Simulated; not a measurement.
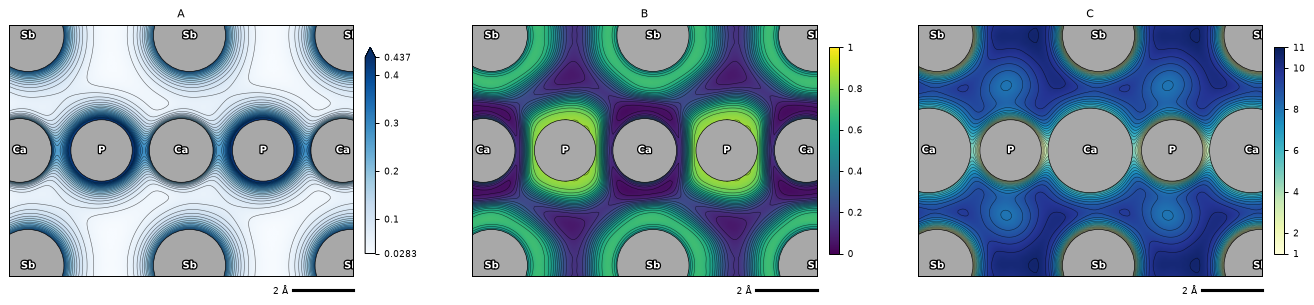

Ca₃SbP: 3 fields on the (11̄0) plane of the conventional cell, with unlabelled colour scales. Grey discs cover the atomic cores.

Space group Pmm2; a structure from a database of computed crystals, not necessarily the ambient phase; changed on purpose from its base cell (mode 1 frozen in at -0.270 Å, equal normal strain along x and y -0.0133).

All numbers below come from an electronic-structure code, DFT PBE, scalar-relativistic, plane waves, PAW.

The panels show electron localisation function, electrostatic potential energy of an electron and valence pseudo-density in some order. Assign them.

Answer. Panel A: valence pseudo-density. Panel B: electron localisation function. Panel C: electrostatic potential energy of an electron (low next to the atoms, rising into the space between them). From the grid: Ca–P (2.62 Å): ρ at the midpoint is about 0.3 e/Å³; the ELF peaks at about 0.85 in the valence shell of P, 0.9 Å from its nucleus, and is about 0.35 at the midpoint. Ca–P (2.69 Å): ρ at the midpoint is about 0.28 e/Å³; the ELF peaks at about 0.85 in the valence shell of P, 1.0 Å from its nucleus, and is about 0.35 at the midpoint.

Time and hardware: the PBE single point behind this (5 atoms in its input) took 66 s (wall time) on one thread of Arm Neoverse N1, with a peak memory of 0.47 GiB. Launch command: `dft run input.yaml --threads 1 --pin off --max-ram 2048MiB --backend cpu --events-out ev --progress --plain --runs-dir out`. The host was shared, and the program was a development build.
